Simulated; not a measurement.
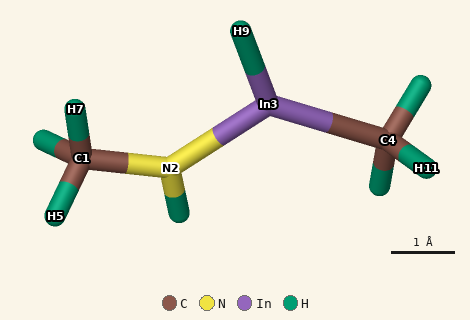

The starting structure (stick view, seen at a tilt; atoms are numbered from 1 in the order of the input). Sticks mark near contacts.

**Run report: C$_{2}$H$_{8}$InN, molecular dynamics (part 1 of 2)**

The run: molecular dynamics of C$_{2}$H$_{8}$InN. Method and program: RKS revPBE-d3bjatm/def2-SVP.

The geometry comes from this level: PBE0-D4/def2-TZVP. Figures and captions count atoms from 1; the log counts them from 0 in places.

### Input
```yaml
crystal:
  periodic: [false, false, false]
  atoms:
    - {symbol: C, position_ang: [-0.665694, 2.217919, 0.207964]}
    - {symbol: N, position_ang: [-0.652786, 0.791358, -0.002931]}
    - {symbol: In, position_ang: [0.919637, -0.469397, 0.096875]}
    - {symbol: C, position_ang: [0.462391, -2.528715, -0.285483]}
    - {symbol: H, position_ang: [-1.308583, 2.518555, 1.046977]}
    - {symbol: H, position_ang: [-1.002917, 2.775623, -0.676791]}
    - {symbol: H, position_ang: [0.342889, 2.571111, 0.439470]}
    - {symbol: H, position_ang: [-1.566561, 0.425452, -0.221607]}
    - {symbol: H, position_ang: [2.393745, 0.324896, 0.480284]}
    - {symbol: H, position_ang: [-0.579103, -2.635993, -0.589349]}
    - {symbol: H, position_ang: [0.629635, -3.124068, 0.613654]}
    - {symbol: H, position_ang: [1.104249, -2.921944, -1.075064]}
basis:
  gaussian: {orbitals: def2-SVP}
hamiltonian: {xc: {name: revPBE}, dispersion: d3bjatm}
md: {timestep: 1 fs, n_steps: 30, ensemble: nvt_langevin, temperature: 1000, initial_velocities: maxwell_boltzmann, friction: 0.01, seed: 612}
```

Command:
```bash
dft run in.yaml --threads 4 --pin off --events-out ev --progress --plain --max-ram 10444MiB
```

### The program's output
```
Functional definition: revPBE
  name "revPBE"
  cite "Zhang & Yang, Phys. Rev. Lett. 80, 890 (1998) doi:10.1103/PhysRevLett.80.890"
  cite "Perdew, Burke & Ernzerhof, Phys. Rev. Lett. 77, 3865 (1996) doi:10.1103/PhysRevLett.77.3865"
  parameter kappa = 1.245
  parameter beta = 0.06672455060314922
  exchange = pbe_x(kappa = kappa, mu = beta*pi^2/3)
  correlation = pbe_c(beta = beta)
1268 factors; their error is unknown
mean field evaluation 1: about -8847.5670 eV, gradient 8.4e1 eV
mean field evaluation 2: about -8773.2569 eV, gradient 1.6e2 eV
mean field evaluation 4: about -8864.5936 eV, gradient 1.5e1 eV
mean field evaluation 8: about -8865.1600 eV, gradient 7.2e-2 eV
mean field evaluation 16: about -8865.1123 eV, gradient 7.9e-5 eV
mean field -8865.11226656 eV, -325.7868668070 hartree, gradient 2.8e-5 eV, S^2 0.000000; 0 other end points of the search recorded, 0 dependent functions left out
the calculation of the forces begins
reference -8865.11232642 eV, -325.7868690069 hartree; 24, 24 occupied and 84, 84 virtual orbitals, 1268 factors
md step     0: t =     0.00 fs  T =   916.7 K  F+E_penalty+E_count = -8865.61386479 eV  E_kin = 1.421860 eV  (29 SCF iters)
these checks for a lower state are left out or cut short: starts, cluster_reference, orbital_swaps, neighbouring_geometries, increment
1268 factors; their error is unknown
mean field -8864.92046396 eV, -325.7798181915 hartree, gradient 6.6e-6 eV, S^2 0.000000; 0 other end points of the search recorded, 0 dependent functions left out
the calculation of the forces begins
reference -8864.92052379 eV, -325.7798203903 hartree; 24, 24 occupied and 84, 84 virtual orbitals, 1268 factors
md step     1: t =     1.00 fs  T =   876.8 K  F+E_penalty+E_count = -8865.41993795 eV  E_kin = 1.360086 eV  (32 SCF iters, 3 dispersion substeps)
[... from here on the SCF iterations and repeated set-up lines of each step are left out, up to the last step ...]
md step     2: t =     2.00 fs  T =   719.1 K  F+E_penalty+E_count = -8865.03180805 eV  E_kin = 1.115405 eV  (32 SCF iters, 3 dispersion substeps)
md step     3: t =     3.00 fs  T =   591.8 K  F+E_penalty+E_count = -8864.85554055 eV  E_kin = 0.917955 eV  (32 SCF iters, 3 dispersion substeps)
md step     4: t =     4.00 fs  T =   632.9 K  F+E_penalty+E_count = -8864.88431645 eV  E_kin = 0.981673 eV  (31 SCF iters, 3 dispersion substeps)
md step     5: t =     5.00 fs  T =   730.0 K  F+E_penalty+E_count = -8864.97438842 eV  E_kin = 1.132332 eV  (32 SCF iters, 3 dispersion substeps)
md step     6: t =     6.00 fs  T =   784.3 K  F+E_penalty+E_count = -8865.07228974 eV  E_kin = 1.216597 eV  (32 SCF iters, 3 dispersion substeps)
md step     7: t =     7.00 fs  T =   790.6 K  F+E_penalty+E_count = -8865.07850887 eV  E_kin = 1.226308 eV  (32 SCF iters, 3 dispersion substeps)
md step     8: t =     8.00 fs  T =   702.6 K  F+E_penalty+E_count = -8864.90385769 eV  E_kin = 1.089743 eV  (31 SCF iters, 3 dispersion substeps)
md step     9: t =     9.00 fs  T =   639.7 K  F+E_penalty+E_count = -8864.74569865 eV  E_kin = 0.992180 eV  (31 SCF iters, 3 dispersion substeps)
md step    10: t =    10.00 fs  T =   706.9 K  F+E_penalty+E_count = -8864.95269785 eV  E_kin = 1.096444 eV  (29 SCF iters, 3 dispersion substeps)
md step    11: t =    11.00 fs  T =   807.5 K  F+E_penalty+E_count = -8865.20240219 eV  E_kin = 1.252547 eV  (31 SCF iters, 3 dispersion substeps)
md step    12: t =    12.00 fs  T =   748.6 K  F+E_penalty+E_count = -8865.11986714 eV  E_kin = 1.161197 eV  (31 SCF iters, 3 dispersion substeps)
md step    13: t =    13.00 fs  T =   603.1 K  F+E_penalty+E_count = -8864.88240585 eV  E_kin = 0.935452 eV  (31 SCF iters, 3 dispersion substeps)
md step    14: t =    14.00 fs  T =   562.5 K  F+E_penalty+E_count = -8864.77271950 eV  E_kin = 0.872533 eV  (31 SCF iters, 3 dispersion substeps)
md step    15: t =    15.00 fs  T =   679.6 K  F+E_penalty+E_count = -8864.77445259 eV  E_kin = 1.054089 eV  (31 SCF iters, 3 dispersion substeps)
md step    16: t =    16.00 fs  T =   627.7 K  F+E_penalty+E_count = -8864.74849199 eV  E_kin = 0.973592 eV  (31 SCF iters, 3 dispersion substeps)
md step    17: t =    17.00 fs  T =   625.1 K  F+E_penalty+E_count = -8864.73912808 eV  E_kin = 0.969555 eV  (31 SCF iters, 3 dispersion substeps)
md step    18: t =    18.00 fs  T =   662.2 K  F+E_penalty+E_count = -8864.80986098 eV  E_kin = 1.027142 eV  (30 SCF iters, 3 dispersion substeps)
md step    19: t =    19.00 fs  T =   639.5 K  F+E_penalty+E_count = -8864.83866914 eV  E_kin = 0.991978 eV  (32 SCF iters, 3 dispersion substeps)
md step    20: t =    20.00 fs  T =   633.7 K  F+E_penalty+E_count = -8864.75996631 eV  E_kin = 0.983002 eV  (32 SCF iters, 3 dispersion substeps)
md step    21: t =    21.00 fs  T =   717.4 K  F+E_penalty+E_count = -8864.79651965 eV  E_kin = 1.112839 eV  (32 SCF iters, 3 dispersion substeps)
md step    22: t =    22.00 fs  T =   863.3 K  F+E_penalty+E_count = -8864.97013581 eV  E_kin = 1.339105 eV  (32 SCF iters, 3 dispersion substeps)
md step    23: t =    23.00 fs  T =   927.3 K  F+E_penalty+E_count = -8865.00600949 eV  E_kin = 1.438341 eV  (32 SCF iters, 3 dispersion substeps)
md step    24: t =    24.00 fs  T =   823.6 K  F+E_penalty+E_count = -8864.88046309 eV  E_kin = 1.277472 eV  (32 SCF iters, 3 dispersion substeps)
md step    25: t =    25.00 fs  T =   743.6 K  F+E_penalty+E_count = -8864.74714623 eV  E_kin = 1.153370 eV  (32 SCF iters, 3 dispersion substeps)
md step    26: t =    26.00 fs  T =   701.8 K  F+E_penalty+E_count = -8864.65619060 eV  E_kin = 1.088627 eV  (32 SCF iters, 3 dispersion substeps)
md step    27: t =    27.00 fs  T =   681.9 K  F+E_penalty+E_count = -8864.57182895 eV  E_kin = 1.057669 eV  (32 SCF iters, 3 dispersion substeps)
md step    28: t =    28.00 fs  T =   687.3 K  F+E_penalty+E_count = -8864.51490356 eV  E_kin = 1.066114 eV  (31 SCF iters, 3 dispersion substeps)
md step    29: t =    29.00 fs  T =   599.5 K  F+E_penalty+E_count = -8864.49270898 eV  E_kin = 0.929866 eV  (31 SCF iters, 3 dispersion substeps)
these checks for a lower state are left out or cut short: starts, cluster_reference, orbital_swaps, neighbouring_geometries, increment
1268 factors; their error is unknown
mean field -8864.00313319 eV, -325.7461069075 hartree, gradient 1.1e-5 eV, S^2 0.000000; 0 other end points of the search recorded, 0 dependent functions left out
the calculation of the forces begins
reference -8864.00319471 eV, -325.7461091684 hartree; 24, 24 occupied and 84, 84 virtual orbitals, 1268 factors
1268 factors; their error is unknown
mean field evaluation 256: about -8863.2949 eV, gradient 1.6e1 eV
mean field -8864.00313319 eV, -325.7461069075 hartree, gradient 2.3e-5 eV, S^2 0.000000; 1 other end points of the search recorded, 0 dependent functions left out
the calculation of the forces begins
reference -8864.00319471 eV, -325.7461091684 hartree; 24, 24 occupied and 84, 84 virtual orbitals, 1268 factors
md step    30: t =    30.00 fs  T =   587.9 K  F+E_penalty+E_count = -8864.47331550 eV  E_kin = 0.911948 eV  (31 SCF iters, 3 dispersion substeps)
```

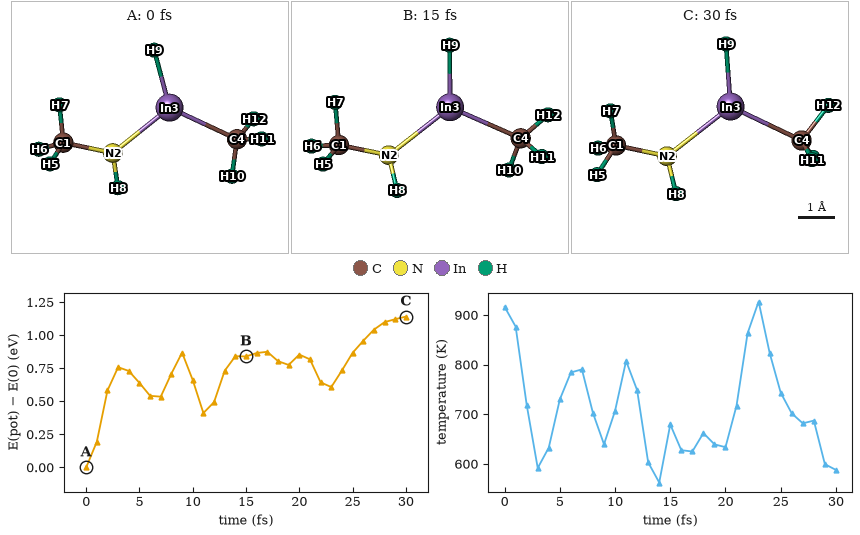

Frames of the molecular dynamics (ball-and-stick, seen at a tilt) above the curves, on which the letters mark them. The trajectory kept here has 31 frames over 30 fs. The temperature starts at 917 K, ranges from 563 to 927 K and averages 700 K over the second half. The potential energy ends 1.141 eV above its first value. After an unweighted best fit of the last frame on the first, the root-mean-square displacement is 0.49 Å, and H10 has moved furthest (0.98 Å).

```
Total energy: -8864.47337702 eV, -325.7633880497 hartree
Atom 0 at    -0.601572     2.454801     0.446087 Å, force    -1.469654    -0.926410    -2.799776 eV/Å
Atom 1 at    -0.674678     1.017691     0.079635 Å, force     0.213567    -1.669682     0.760476 eV/Å
Atom 2 at     0.959379    -0.516481     0.059209 Å, force    -1.250317     0.735974    -0.291225 eV/Å
Atom 3 at     0.342358    -2.597878    -0.571662 Å, force     3.169581    -1.196535    -3.404877 eV/Å
Atom 4 at    -1.496471     2.842666     0.951616 Å, force    -0.194383    -0.163096     0.857034 eV/Å
Atom 5 at    -0.734050     2.957386    -0.570682 Å, force     0.714140     0.451085     0.750680 eV/Å
Atom 6 at     0.314617     2.745999     0.940599 Å, force     0.710704     0.232259     0.341979 eV/Å
Atom 7 at    -1.664898     0.610771     0.058243 Å, force     1.567489     0.751982     0.020619 eV/Å
Atom 8 at     2.653109    -0.131864     0.507062 Å, force    -0.496631     0.088636    -0.117112 eV/Å
Atom 9 at    -0.052992    -2.955627    -1.674566 Å, force     0.176129     1.264722     2.620152 eV/Å
Atom 10 at    -0.155331    -2.985780     0.289661 Å, force    -1.074131    -0.842576     0.775151 eV/Å
Atom 11 at     1.420756    -3.184714    -0.630438 Å, force    -2.066494     1.273642     0.486900 eV/Å
Dipole moment:    -0.102264    -0.043263     0.056940 e Å
```

### Trajectory as extended XYZ (Å, eV, eV/Å), 31 frames, from step=0 to step=30
```
12
Properties=species:S:1:pos:R:3:forces:R:3 step=0 time_fs=0.0 energy=-8865.61386 temperature=916.7
C    -0.6657    2.2179    0.2080    0.0069  -0.2738  -0.0399
N    -0.6528    0.7914   -0.0029    0.0600   0.3053   0.0549
In    0.9196   -0.4694    0.0969    0.4827  -0.1874   0.0593
C     0.4624   -2.5287   -0.2855    0.0063   0.0831   0.0107
H    -1.3086    2.5186    1.0470   -0.3505   0.2134   0.4392
H    -1.0029    2.7756   -0.6768   -0.1920   0.3466  -0.4522
H     0.3429    2.5711    0.4395    0.5081   0.2166   0.1227
H    -1.5666    0.4255   -0.2216   -0.6348  -0.2859  -0.1578
H     2.3937    0.3249    0.4803    0.2429   0.1508   0.0665
H    -0.5791   -2.6360   -0.5893   -0.5626  -0.0558  -0.1622
H     0.6296   -3.1241    0.6137    0.0889  -0.3110   0.4850
H     1.1042   -2.9219   -1.0751    0.3443  -0.2018  -0.4263
12
Properties=species:S:1:pos:R:3:forces:R:3 step=1 time_fs=1.0 energy=-8865.41994 temperature=876.8
C    -0.6686    2.2218    0.2080    1.6562   0.7237   0.2488
N    -0.6510    0.7982   -0.0021   -0.8480  -0.1028  -0.2278
In    0.9200   -0.4700    0.0975    0.2468  -0.3809  -0.0977
C     0.4605   -2.5355   -0.3007    0.2630   0.3358   2.6708
H    -1.3294    2.5066    1.0425   -0.2106   0.2486   0.4178
H    -1.0206    2.8062   -0.6794    0.1497  -0.0044  -0.0185
H     0.4147    2.6043    0.4848   -1.6800  -0.5051  -0.4777
H    -1.5960    0.4221   -0.1921    0.3935   0.1120   0.0451
H     2.3943    0.2845    0.4740    0.4375   0.2778   0.1293
H    -0.5315   -2.6348   -0.6501   -1.9450  -0.1464  -0.3167
H     0.6131   -3.1277    0.6555   -0.1947   0.3370  -0.7291
H     1.0614   -2.9389   -1.0527    1.7316  -0.8955  -1.6441
12
Properties=species:S:1:pos:R:3:forces:R:3 step=2 time_fs=2.0 energy=-8865.03181 temperature=719.1
C    -0.6706    2.2258    0.2085    2.1457   1.3859   0.4911
N    -0.6490    0.8054   -0.0009   -1.5058  -0.3966  -0.4030
In    0.9209   -0.4708    0.0976    0.0729  -0.5147  -0.2297
C     0.4594   -2.5414   -0.3143    0.3079   0.4400   4.0670
H    -1.3506    2.4972    1.0432    0.0311   0.2384   0.2686
H    -1.0395    2.8394   -0.6799    0.4666  -0.3589   0.3641
H     0.4746    2.6304    0.5266   -2.7645  -0.8428  -0.8491
H    -1.6214    0.4221   -0.1623    1.1634   0.3889   0.1351
H     2.4042    0.2395    0.4695    0.5678   0.3656   0.1746
H    -0.5010   -2.6336   -0.7151   -2.5815  -0.1522  -0.3364
H     0.5905   -3.1301    0.6920   -0.3547   0.7073  -1.6136
H     1.0353   -2.9656   -1.0513    2.4511  -1.2610  -2.0686
12
Properties=species:S:1:pos:R:3:forces:R:3 step=3 time_fs=3.0 energy=-8864.85554 temperature=591.8
C    -0.6709    2.2319    0.2103    2.0535   1.7114   0.7236
N    -0.6468    0.8118   -0.0002   -1.8732  -0.4579  -0.4594
In    0.9224   -0.4720    0.0971    0.0278  -0.5509  -0.3010
C     0.4595   -2.5466   -0.3244    0.2243  -0.0657   3.3368
H    -1.3715    2.4905    1.0461    0.2856   0.2048   0.0874
H    -1.0560    2.8733   -0.6746    0.7074  -0.6501   0.5994
H     0.5064    2.6461    0.5610   -3.1559  -0.9346  -1.0430
H    -1.6402    0.4302   -0.1258    1.6072   0.4849   0.1154
H     2.4263    0.1947    0.4675    0.5601   0.3832   0.1799
H    -0.4951   -2.6333   -0.7782   -2.0698  -0.0658  -0.0046
H     0.5626   -3.1310    0.7091   -0.3864   0.8108  -2.0120
H     1.0338   -3.0035   -1.0741    2.0196  -0.8701  -1.2225
12
Properties=species:S:1:pos:R:3:forces:R:3 step=4 time_fs=4.0 energy=-8864.88432 temperature=632.9
C    -0.6697    2.2414    0.2133    1.7863   1.7647   0.8975
N    -0.6455    0.8174    0.0000   -1.8709  -0.2670  -0.4108
In    0.9241   -0.4735    0.0964    0.0905  -0.5068  -0.3131
C     0.4604   -2.5524   -0.3293    0.1061  -0.8645   1.3774
H    -1.3872    2.4890    1.0495    0.4662   0.1635  -0.0533
H    -1.0705    2.9041   -0.6659    0.8837  -0.8632   0.7312
H     0.5051    2.6495    0.5866   -3.1781  -0.8806  -1.1466
H    -1.6478    0.4486   -0.0864    1.6449   0.3761   0.0177
H     2.4571    0.1532    0.4695    0.4246   0.3472   0.1477
H    -0.5056   -2.6311   -0.8366   -0.9851   0.0265   0.5503
H     0.5326   -3.1292    0.7071   -0.3569   0.7246  -1.9995
H     1.0535   -3.0516   -1.1092    0.9887  -0.0205   0.2014
12
Properties=species:S:1:pos:R:3:forces:R:3 step=5 time_fs=5.0 energy=-8864.97439 temperature=730.0
C    -0.6673    2.2528    0.2169    1.4121   1.6326   0.9767
N    -0.6467    0.8233    0.0012   -1.3415   0.0848  -0.3015
In    0.9261   -0.4750    0.0957    0.1711  -0.4279  -0.2895
C     0.4614   -2.5596   -0.3317   -0.1336  -1.3390  -0.6625
H    -1.3985    2.4963    1.0496    0.5654   0.1074  -0.1254
H    -1.0792    2.9284   -0.6558    0.9853  -0.9799   0.7535
H     0.4741    2.6399    0.5995   -2.8874  -0.6922  -1.1435
H    -1.6399    0.4751   -0.0437    1.1369   0.0512  -0.1167
H     2.4903    0.1138    0.4777    0.2355   0.2978   0.0962
H    -0.5209   -2.6258   -0.8921    0.0568   0.0737   1.1032
H     0.5000   -3.1248    0.6868   -0.3055   0.4629  -1.6038
H     1.0816   -3.1017   -1.1422    0.1048   0.7287   1.3132
12
Properties=species:S:1:pos:R:3:forces:R:3 step=6 time_fs=6.0 energy=-8865.07229 temperature=784.3
C    -0.6637    2.2642    0.2199    0.6960   1.2979   1.0296
N    -0.6503    0.8296    0.0035   -0.2328   0.5226  -0.2213
In    0.9281   -0.4770    0.0948    0.2530  -0.3231  -0.2376
C     0.4628   -2.5668   -0.3354   -0.2993  -1.2208  -2.5676
H    -1.4045    2.5093    1.0495    0.6114   0.0334  -0.1824
H    -1.0775    2.9446   -0.6397    0.9645  -0.9597   0.5940
H     0.4180    2.6245    0.6013   -2.0736  -0.3578  -0.9577
H    -1.6198    0.5035   -0.0007    0.0646  -0.4423  -0.2152
H     2.5237    0.0787    0.4902    0.0196   0.2458   0.0321
H    -0.5288   -2.6177   -0.9396    0.7012   0.0782   1.4426
H     0.4626   -3.1161    0.6433   -0.2524  -0.0801  -0.6294
H     1.1110   -3.1445   -1.1631   -0.4521   1.2059   1.9129
12
Properties=species:S:1:pos:R:3:forces:R:3 step=7 time_fs=7.0 energy=-8865.07851 temperature=790.6
C    -0.6596    2.2754    0.2221   -0.7667   0.6071   0.8655
N    -0.6552    0.8370    0.0062    1.1040   0.8945  -0.2315
In    0.9303   -0.4792    0.0932    0.3458  -0.2033  -0.1565
C     0.4645   -2.5740   -0.3414   -0.2424  -0.5777  -4.3063
H    -1.4009    2.5255    1.0517    0.5610  -0.0371  -0.2094
H    -1.0680    2.9522   -0.6196    0.8284  -0.7894   0.2746
H     0.3435    2.6057    0.5951   -0.3250   0.2422  -0.4348
H    -1.5992    0.5278    0.0376   -1.2008  -0.9486  -0.2172
H     2.5584    0.0508    0.5042   -0.2219   0.1897  -0.0435
H    -0.5257   -2.6038   -0.9695    0.9432   0.0467   1.5000
H     0.4217   -3.1065    0.5897   -0.2615  -0.8743   0.8353
H     1.1372   -3.1763   -1.1666   -0.7642   1.4502   2.1238
12
Properties=species:S:1:pos:R:3:forces:R:3 step=8 time_fs=8.0 energy=-8864.90386 temperature=702.6
C    -0.6572    2.2864    0.2239   -3.1847  -0.5624   0.2951
N    -0.6602    0.8458    0.0084    1.9210   1.0140  -0.2986
In    0.9327   -0.4810    0.0909    0.4368  -0.1022  -0.0561
C     0.4674   -2.5815   -0.3505   -0.0134   0.3104  -5.5362
H    -1.3889    2.5439    1.0561    0.4159  -0.0895  -0.1921
H    -1.0502    2.9525   -0.5993    0.5709  -0.4638  -0.1930
H     0.2680    2.5847    0.5817    2.5898   1.1873   0.5839
H    -1.5892    0.5442    0.0734   -1.9487  -1.2465  -0.1535
H     2.5925    0.0279    0.5203   -0.4520   0.1420  -0.1208
H    -0.5127   -2.5835   -0.9833    0.8798  -0.0052   1.3260
H     0.3811   -3.1012    0.5401   -0.3916  -1.6725   2.3356
H     1.1514   -3.1971   -1.1504   -0.8239   1.4882   2.0096
12
Properties=species:S:1:pos:R:3:forces:R:3 step=9 time_fs=9.0 energy=-8864.74570 temperature=639.7
C    -0.6584    2.2963    0.2255   -5.1234  -1.6899  -0.1025
N    -0.6650    0.8554    0.0094    1.5678   0.7212  -0.3051
In    0.9348   -0.4825    0.0885    0.4691  -0.0473   0.0440
C     0.4721   -2.5887   -0.3630    0.1692   0.8672  -5.3289
H    -1.3729    2.5644    1.0625    0.2183  -0.1294  -0.1560
H    -1.0228    2.9515   -0.5799    0.2077  -0.0019  -0.8152
H     0.2198    2.5718    0.5753    5.1815   1.9551   1.5595
H    -1.5984    0.5509    0.1071   -1.5415  -1.1397  -0.1487
H     2.6191    0.0033    0.5372   -0.6061   0.1249  -0.1807
H    -0.4922   -2.5631   -0.9870    0.5906  -0.0421   0.9567
H     0.3360   -3.1082    0.5072   -0.5256  -1.9070   2.9111
H     1.1562   -3.2059   -1.1133   -0.6076   1.2888   1.5657
12
Properties=species:S:1:pos:R:3:forces:R:3 step=10 time_fs=10.0 energy=-8864.95270 temperature=706.9
C    -0.6642    2.3049    0.2272   -3.9218  -1.8598   0.6216
N    -0.6691    0.8653    0.0101    0.3869   0.1455  -0.1784
In    0.9365   -0.4843    0.0865    0.4696  -0.0125   0.1471
C     0.4774   -2.5945   -0.3784   -0.0348   0.8343  -3.2333
H    -1.3538    2.5850    1.0705   -0.0354  -0.1383  -0.0717
H    -0.9935    2.9530   -0.5661   -0.1371   0.4683  -1.4176
H     0.2225    2.5783    0.5874    4.6520   1.7103   1.3387
H    -1.6230    0.5486    0.1392   -0.3099  -0.7244  -0.2721
H     2.6383   -0.0212    0.5534   -0.7036   0.1276  -0.2251
H    -0.4690   -2.5398   -0.9833    0.1350  -0.0733   0.4201
H     0.2838   -3.1315    0.4963   -0.4087  -1.2737   2.0702
H     1.1578   -3.2033   -1.0627   -0.0925   0.7961   0.8005
```

The run behind this (12 atoms in its input) took 45 s on 4 threads of Intel Xeon Platinum 8375C. The host was shared, and the program was a development build.
